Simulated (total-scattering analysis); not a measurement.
# Glassy 27SiO₂–23Al₂O₃–50Li₂O (mol %): neighbours and angles

Glassy 27SiO₂–23Al₂O₃–50Li₂O (mol %) at 300 K, in a periodic box of 599 atoms; classical molecular dynamics, Morse and Coulomb pair potential with partial charges (Pedone, Malavasi, Menziani, Cormack and Segre, J. Phys. Chem. B 110, 11780 (2006)). The density is 2.46 g/cm³. All curves are averages over 8.0 ps. How it was made: 599 atoms placed at random at 2.34 g/cm³, melted at 3500 K for 8 ps, cooled at 200 K/ps. So fast a quench leaves no time for crystals.

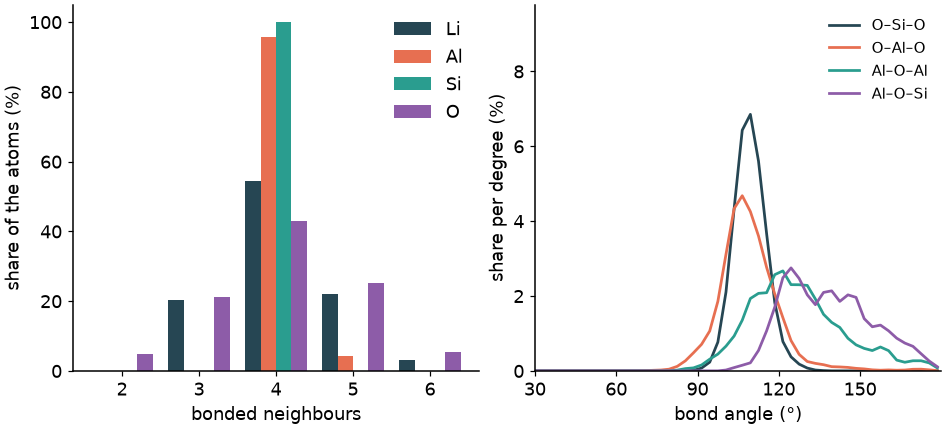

Two atoms count as bonded up to 2.06 Å for Si–O, 2.22 Å for Al–O and 2.66 Å for Li–O, each the first minimum of its pair function. 54 % of the Li atoms have four neighbours (4.07 on average). 96 % of the Al atoms have four neighbours (4.04 on average). All Si atoms have four neighbours. The O–Si–O angle is most often about 109°, near the 109.5° in a regular tetrahedron. The O–Al–O angle is most often about 106°, near the 109.5° in a regular tetrahedron. The Al–O–Al angle is most often about 121°. By bridging oxygens the silicon atoms divide into 6 % Q¹, 26 % Q², 50 % Q³ and 18 % Q⁴, the groups that ²⁹Si NMR tells apart.

Unless a measurement is named, the values are calculated.

Run time: 64 s on 1 thread of Arm Neoverse V1, shared host (LAMMPS, dynamics of 19618 steps in all, Li174Al80Si46O299, 599 atoms).
